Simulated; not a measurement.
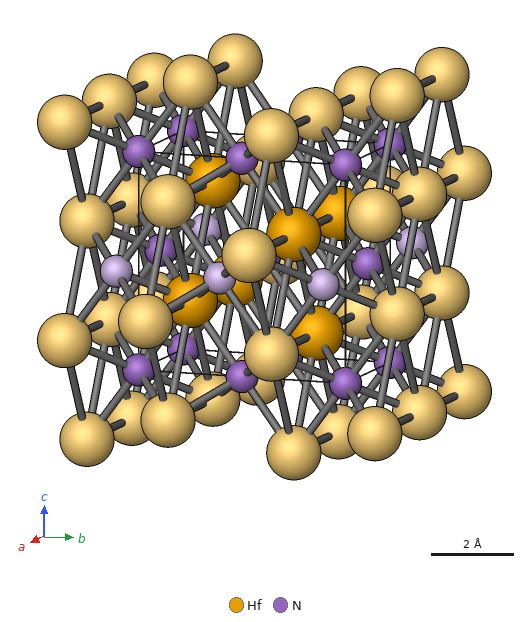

*The structure (ball-and-stick view of the cell of the calculation, seen slightly off an axis; neighbours outside the cell are drawn fainter). An atom can appear more than once, as a periodic image.*

## HfN: single-point calculation

HfN (8 atoms in the cell), computed with DFT PBEsol, scalar-relativistic, plane waves, PAW, no spin polarisation.

The structure derives from a Materials Project entry. It belongs to a series of runs on one base structure; here: the relaxed cell repeated 2 times.

## What the program printed
```
Engine: dft, x86_64-unknown-linux-gnu
Pseudopotentials: kind: paw
Pseudopotential: Hf, paw, valence charge 26, recommended cutoff 420 eV (normal), Hf.paw
Pseudopotential: N, paw, valence charge 5, recommended cutoff 420 eV (normal), N.paw
Functional definition: PBEsol
  exchange = pbesol_x
  correlation = pbesol_c
Crystal: 8 atoms, lattice volume = 91.343 Å³
Basis set: ecut = 420 eV, 1775 PW (Γ), exchange–correlation on 48×80×80 points (8 copies of the dense FFT grid, shifted against one another)
Bands: 75, of which v1, the nominal top of the filled ones, is band 62 counted from 1 (61 counted from 0)
Symmetry: 16 space group operations
Space group: P63/mmc (ITA 194), of the structure as read, at distance tolerance 4.5e-5 Å
k-points: 324 of 1600
Non-local potential: Hf, projectors of the file, l = 0: 3, l = 1: 2, l = 2: 2, l = 3: 3
Non-local potential: N, projectors of the file, l = 0: 2, l = 1: 2, l = 2: 1
PAW form: soft (Blöchl's): semilocal exchange-correlation on the pseudo side does not see the compensation charge
PAW frozen core: Hf, regenerated for the run's functional, and the local potential with it (the file was generated under x = pbe(κ = 0.804, μ = 0.2195149727645171), c = pbe(β = 0.06672455060314922))
PAW frozen core: N, regenerated for the run's functional, and the local potential with it (the file was generated under x = pbe(κ = 0.804, μ = 0.2195149727645171), c = pbe(β = 0.06672455060314922))
PAW one-centre angular grid: Hf, 590 points (default); XC on 64 Gauss nodes
PAW one-centre angular grid: N, 110 points (default); XC on 64 Gauss nodes
Initial density: superposition of atomic densities (neutral atoms: chi_scale 0, normalization atom), corrected by the library's trained network
Initial wavefunctions: pseudopotential atomic-orbital guess
Functional: x = pbesol(κ = 0.804, μ = 0.12345679012345678), c = pbesol(β = 0.046)
SCF iter   1: F=—  HF=-63920.818409 eV  |F-HF|=—  |Δ(HF+E_count)|=         —  Δρ=8.47e-3  dr2=5.24e-2  ethr=1.77e-3  ⟨swp⟩=4.7  Hψ=72383  notcnv=0  defer=29
preconditioner: auto → Kerker (q_TF=auto, 2.871 Å⁻¹)  [metal: Δε(μ)=0.003 eV  Ē_g=18.172 eV  σ=0.150 eV  W_gap=0.01  n_scr=38 (ndim 8)  ℏωp=41.8 eV  f_vac=0.000  D(μ)=1.65/eV (n_scr^D=8)]
SCF iter   2: F=—  HF=-63920.807235 eV  |F-HF|=—  |Δ(HF+E_count)|=   1.12e-2  Δρ=3.26e-3  dr2=6.38e-3  ethr=4.23e-5  ⟨swp⟩=2.0  Hψ=32728  notcnv=0  defer=32
SCF iter   3: F=—  HF=-63920.806553 eV  |F-HF|=—  |Δ(HF+E_count)|=   6.82e-4  Δρ=1.19e-3  dr2=1.07e-3  ethr=5.14e-6  ⟨swp⟩=2.0  Hψ=36884  notcnv=0  defer=32
SCF iter   4: F=—  HF=-63920.806382 eV  |F-HF|=—  |Δ(HF+E_count)|=   1.71e-4  Δρ=2.40e-4  dr2=5.60e-5  ethr=8.63e-7  ⟨swp⟩=2.0  Hψ=42122  notcnv=0  defer=32
SCF iter   5: F=—  HF=-63920.806403 eV  |F-HF|=—  |Δ(HF+E_count)|=   2.02e-5  Δρ=1.27e-4  dr2=1.28e-5  ethr=4.51e-8  ⟨swp⟩=2.1  Hψ=42582  notcnv=0  defer=32
SCF iter   6: F=—  HF=-63920.806374 eV  |F-HF|=—  |Δ(HF+E_count)|=   2.88e-5  Δρ=2.53e-5  dr2=3.21e-7  ethr=1.04e-8  ⟨swp⟩=2.3  Hψ=42896  notcnv=0  defer=32
SCF iter   7: F=-63920.806374 eV  HF=-63920.806374 eV  |F-HF|=7.64e-8  |Δ(HF+E_count)|=   3.39e-7  Δρ=7.45e-6  dr2=4.95e-8  ethr=8.06e-11  ⟨swp⟩=15.0  Hψ=229189  notcnv=0
SCF 1 converged in 7 iterations: F = -63920.806374 eV  dr2 = 4.95e-8
  Residual-converged pass: ⟨swp⟩=1.0  Hψ=25642  notcnv=0  max |occ|·‖R‖ = 7.1e-9 eV (tolerance 1.0e-8 eV)  dr2=4.95e-8  dr2_onsite=7.17e-8  max |Δocc| = 5.8e-12
  greatest PAW one-centre occupation: 0.998 electrons in one spin orbital (limit 2), on the Hf atom at site 3 (counted from 0), in its partial waves of l = 3
```

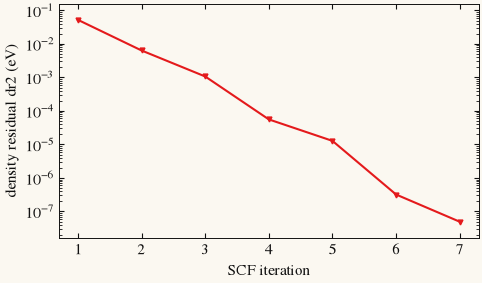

*Convergence of the self-consistent field: density residual dr2 against the SCF iteration.*

The residual falls at every step.

```
SCF converged after 7 iterations
Free energy (F): -63920.806374 eV
Harris-Foulkes:  -63920.806374 eV  (|F-HF|=7.64e-8)
Internal energy: -63920.788009 eV  (E = F + TS)
E sigma→0 (E₀):  -63920.797192 eV
Entropy (-TS):   -0.018365 eV (-2.296 meV/atom)
Fermi energy:    23.482885 eV
--- Per-component energies (eV) ---
  E_band       = 738.827172
  E_kinetic    = 2228.903161
  E_local      = -18801.878516  (includes V_loc(G=0)·N_el)
  E_nonlocal   = -4770.192619
  E_hartree    = 8928.536861
  E_xc         = -1436.052929
  E_vxc        = -1378.033051  (∫ρ·V_xc dr)
  E_paw        = -27718.991363  (= ΣΔE_a)
  E_vpaw       = 5602.978260  (= ΣTr[D̂ρ^β])
  E_aug_tail   = 0.000374  (compensation charges beyond the density's cutoff)
  E_ewald      = -22356.229741
  E_core_change = 5.116762  (= ΣΔE_core)
  E_smearing   = -0.018365  (= −TS)
  E_closure    = 0.000000  (closes the sum)
  Σ components = -63920.806374   (vs F -63920.806374, Δ=0.00e0)
--- Forces (eV/Å), atoms counted from 1 ---
  atom   1  Hf     0.00000000    -0.00011416    -0.00000000
  atom   2  Hf     0.00000000    -0.00011416    -0.00000000
  atom   3  Hf     0.00000000     0.00011416     0.00000000
  atom   4  Hf     0.00000000     0.00011416     0.00000000
  atom   5  N     -0.00000000     0.00000000    -0.00000000
  atom   6  N     -0.00000000     0.00000000     0.00000000
  atom   7  N     -0.00000000     0.00000000     0.00000000
  atom   8  N     -0.00000000     0.00000000     0.00000000
  max |Σ_I F_I| component: 5.20e-18 eV/Å
--- Stress (GPa, compression-positive) ---
       -0.068343       0.000000       0.000000
        0.000000      -0.067170       0.000000
        0.000000       0.000000       0.055167
  P = ⅓ Tr σ = -0.0268 GPa (-0.268 kbar)
--- Band table (eV; the first three rows and the last of 324) ---
  k-point 0: bands = ["-38.7619", "-38.7105", "-38.6912", "-38.6745", "-8.1648", "-8.0853", "-7.8770", "-7.6622", "-7.4115", "-7.3981", "-7.2574", "-7.2264", "-7.1653", "-7.1652", "-7.1015", "-7.1015", "6.3221", "8.2851", "8.3599", "9.2795", "11.2936", "11.2973", "11.3075", "11.3075", "11.3403", "11.3458", "11.3478", "11.3560", "11.3577", "11.3578", "11.3650", "11.3709", "11.3709", "11.3723", "11.3723", "11.3727", "11.3777", "11.3859", "11.3928", "11.3928", "11.4018", "11.4020", "11.4205", "11.4366", "11.4438", "11.4459", "11.4758", "11.4860", "14.8204", "15.2496", "17.5597", "17.6588", "17.9437", "18.7023", "18.7023", "19.9427", "19.9427", "20.2565", "20.6360", "21.1135", "21.8365", "22.8551", "24.1795", "24.1795", "24.6217", "25.2960", "25.2960", "25.5786", "25.9814", "26.2768", "27.9281", "28.1853", "29.0618", "29.1810", "29.1810"]
  k-point 1: bands = ["-38.7603", "-38.7095", "-38.6933", "-38.6750", "-8.1553", "-8.0642", "-7.8596", "-7.6831", "-7.4061", "-7.3863", "-7.2582", "-7.2230", "-7.1879", "-7.1727", "-7.1238", "-7.1033", "6.3719", "8.3086", "8.3091", "9.2541", "11.2960", "11.2986", "11.3091", "11.3105", "11.3409", "11.3418", "11.3479", "11.3574", "11.3595", "11.3605", "11.3669", "11.3681", "11.3703", "11.3705", "11.3710", "11.3716", "11.3761", "11.3886", "11.3927", "11.3932", "11.4000", "11.4008", "11.4204", "11.4362", "11.4419", "11.4438", "11.4749", "11.4856", "14.8879", "15.2941", "17.6048", "17.6186", "17.9788", "18.5608", "18.7405", "19.8678", "19.8790", "20.2193", "20.6668", "21.1170", "21.7506", "22.9287", "23.7785", "24.2581", "24.8221", "25.4046", "25.4887", "25.9083", "26.0145", "26.3363", "27.6694", "28.1529", "28.9706", "29.0807", "29.1236"]
  k-point 2: bands = ["-38.7557", "-38.7066", "-38.6992", "-38.6767", "-8.1276", "-8.0026", "-7.8089", "-7.7359", "-7.3903", "-7.3599", "-7.2609", "-7.2547", "-7.2129", "-7.1933", "-7.1866", "-7.1096", "6.5162", "8.1624", "8.3773", "9.1807", "11.3023", "11.3028", "11.3140", "11.3191", "11.3360", "11.3427", "11.3472", "11.3606", "11.3613", "11.3623", "11.3639", "11.3671", "11.3678", "11.3693", "11.3712", "11.3723", "11.3735", "11.3908", "11.3925", "11.3938", "11.3939", "11.3981", "11.4202", "11.4343", "11.4364", "11.4382", "11.4730", "11.4844", "15.0813", "15.4241", "17.4991", "17.7393", "18.0837", "18.1991", "18.8513", "19.6648", "19.6850", "20.1109", "20.7522", "21.1283", "21.5697", "23.0178", "23.2251", "24.4922", "25.3589", "25.7048", "25.7474", "25.9883", "26.5115", "26.7822", "27.1210", "28.0465", "28.3464", "28.8110", "29.1440"]
  k-point 323: bands = ["-38.6828", "-38.6828", "-38.6828", "-38.6828", "-8.0684", "-8.0684", "-8.0684", "-8.0684", "-7.4362", "-7.4362", "-7.4362", "-7.4362", "-7.3199", "-7.3199", "-7.3199", "-7.3199", "8.2635", "8.2635", "8.2635", "8.2635", "11.3530", "11.3530", "11.3530", "11.3530", "11.3549", "11.3549", "11.3549", "11.3549", "11.3603", "11.3603", "11.3603", "11.3603", "11.3779", "11.3779", "11.3779", "11.3779", "11.3943", "11.3943", "11.3943", "11.3943", "11.3944", "11.3944", "11.3944", "11.3944", "11.4376", "11.4376", "11.4376", "11.4376", "16.9369", "16.9369", "16.9369", "16.9369", "17.9758", "17.9758", "17.9758", "17.9758", "18.9978", "18.9978", "18.9978", "18.9978", "23.2331", "23.2331", "23.2331", "23.2331", "28.2384", "28.2384", "28.2384", "28.2384", "28.3009", "28.3009", "28.3009", "28.3009", "29.5610", "29.5610", "29.5610"]
```

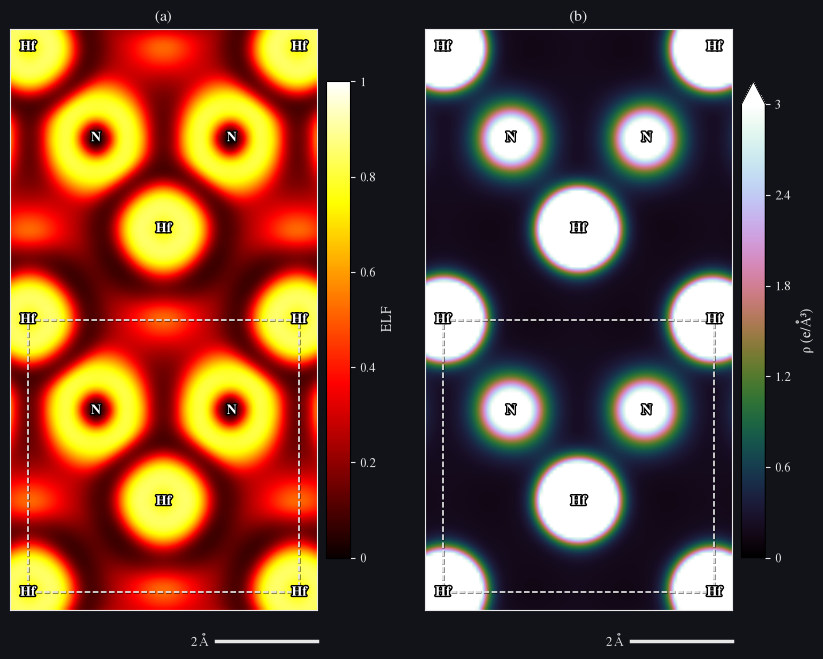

*(a) electron localisation function; (b) valence charge density (pseudo) on the (100) plane of the calculation cell.*

The section cuts through Hf and N sites. Hf–N (2.25 Å): ρ at the midpoint is about 0.54 e/Å³; the ELF is about 0.20 at the midpoint (a polar contact without a shared pair, in a metal). Away from the nuclei the density in this plane falls to 0.15 e/Å³ at its lowest. The strong features right at Hf lie inside the PAW spheres (semicore, d or f shells) and say nothing about bonding. The fields are those of the smooth PAW valence density.

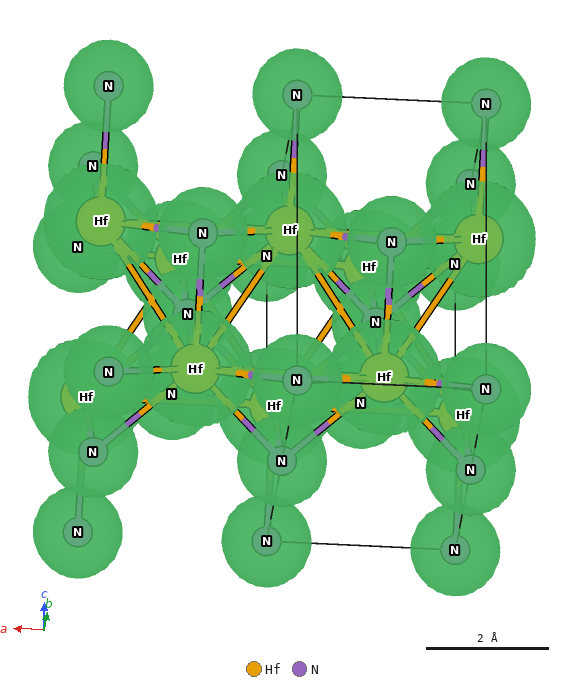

*Isosurface of the valence charge density (pseudo) at 1 e/Å³ (green), seen at an oblique angle. Sticks mark near contacts. The outline is the calculation cell.*

At this value the density breaks into separate islands; it holds about 80 % of the electrons treated as valence (semicore included). It is pinched off along the Hf–N (2.25 Å) and Hf–Hf (3.13 Å) contacts. On the grid the lowest density along these lines, outside the cores, is 0.52 e/Å³ (Hf–N, 2.25 Å) and 0.2 e/Å³ (Hf–Hf, 3.13 Å).

This output came from the following input.

## Input
```yaml
crystal:
  lattice:
    - [-3.1277073063, 0.0, 0.0]
    - [0.0, 0.0, -5.3909359316]
    - [0.0, -5.4173479657, 0.0]
  atoms:
    - { symbol: Hf, position: [0.0, 0.25, 0.3333333333] }
    - { symbol: Hf, position: [0.5, 0.25, 0.8333333333] }
    - { symbol: Hf, position: [0.5, 0.75, 0.1666666667] }
    - { symbol: Hf, position: [0.0, 0.75, 0.6666666667] }
    - { symbol: "N", position: [0.0, 0.0, 0.0] }
    - { symbol: "N", position: [0.5, 0.0, 0.5] }
    - { symbol: "N", position: [0.0, 0.5, 0.0] }
    - { symbol: "N", position: [0.5, 0.5, 0.5] }
basis:
  ecutwfc: 420
kpoints:
  mp_grid: { grid: [16, 10, 10] }
hamiltonian:
  xc: pbesol
scf:
  occupations: { method: gaussian, width: 0.15 }
output:
  forces: true
  stress: true
  eigenvalues: true
  write_density: true
  write_potential: true
  elf: true
  volumetric_format: npy
```

Run as:
```bash
dft run input.yaml --threads 2 --pin off --max-ram 5120MiB --backend cpu --events-out ev --progress --plain --runs-dir out
```

## Key numbers

- outcome: converged
- space group (tolerance 0.01 Å): P6₃/mmc (194)
- electrons treated: 124
- free energy: −63920.8064 eV
- Fermi energy: 23.483 eV
- gap on the k-point mesh: none (metallic)
- pressure: −0.03 GPa
- largest force (length of the vector): under 0.001 eV/Å
- hardware: 2 threads of AMD EPYC (Zen 3), 189 GiB of memory available, shared host
- wall time: 3 min (CPU time 5.6 min)
- peak memory: 1.6 GiB

Spin–orbit coupling is left out, which matters for Hf.
